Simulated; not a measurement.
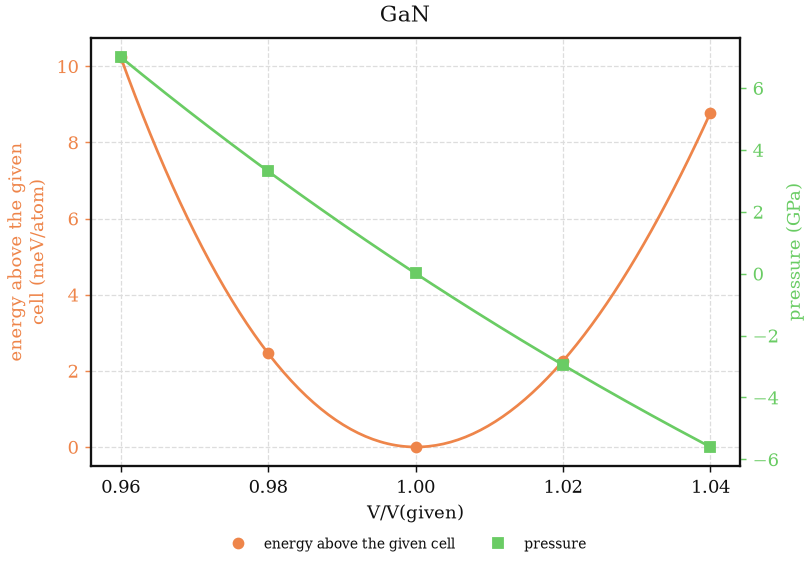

The figure shows the energy above the given cell and pressure against V/V(given) for GaN, space group P6_3mc (No. 186).

Structure:
```cif
data_structure
_symmetry_space_group_name_H-M 'P 1'
_symmetry_Int_Tables_number 1
_cell_length_a 3.2514
_cell_length_b 3.2514
_cell_length_c 5.3042
_cell_angle_alpha 90.000
_cell_angle_beta 90.000
_cell_angle_gamma 120.000
_cell_volume 48.56
loop_
_atom_site_label
_atom_site_type_symbol
_atom_site_fract_x
_atom_site_fract_y
_atom_site_fract_z
_atom_site_occupancy
Ga1 Ga 0.33333 0.66667 0.99933 1
Ga2 Ga 0.66667 0.33333 0.49933 1
N1 N 0.33333 0.66667 0.37567 1
N2 N 0.66667 0.33333 0.87567 1
```

How it was computed, with an electronic-structure code: plane-wave density functional theory, PAW datasets, Gaussian smearing 0.05 eV: equation of state, the given zero-pressure cell scaled in volume with shape and atoms relaxed. Level: BLYP, no spin polarisation. The state reached is without moments.

- exact exchange fraction: 0
- fraction rule: fixed
- exchange screening: 0 1/Å
- wave cutoff: 420 eV
- k mesh: 8×8×6

V(given) is 12.14 Å³/atom.

Where is the energy above the given cell lowest, and are there other minima?

The lowest computed point is at V/V(given) 1.00 (0.00 meV/atom), and no other minimum shows among the points.

Read off the course of the pressure.

It falls from 7.00 GPa at V/V(given) 0.96 to −5.60 GPa at 1.04, and changes sign near 1.00.

The computed values:

```json
{"V/V(given)": "0.96", "energy above the given cell (meV/atom)": "10.24", "pressure (GPa)": "7.00"}
{"V/V(given)": "0.98", "energy above the given cell (meV/atom)": "2.46", "pressure (GPa)": "3.31"}
{"V/V(given)": "1.00", "energy above the given cell (meV/atom)": "0.00", "pressure (GPa)": "0.01"}
{"V/V(given)": "1.02", "energy above the given cell (meV/atom)": "2.26", "pressure (GPa)": "-2.95"}
{"V/V(given)": "1.04", "energy above the given cell (meV/atom)": "8.78", "pressure (GPa)": "-5.60"}
```

Timing: 5 of the runs behind this (BLYP fixed-volume relaxation; inputs of 4 atoms) needed 2.5 to 3.5 s of wall time each (median 2.6 s), on 4 threads of Arm Neoverse V1. Launch command: `dft run input.yaml --threads 4 --pin off --max-ram 8192MiB --backend cpu --events-out ev --progress --plain --runs-dir out`. The hosts were shared, and the program was a development build.
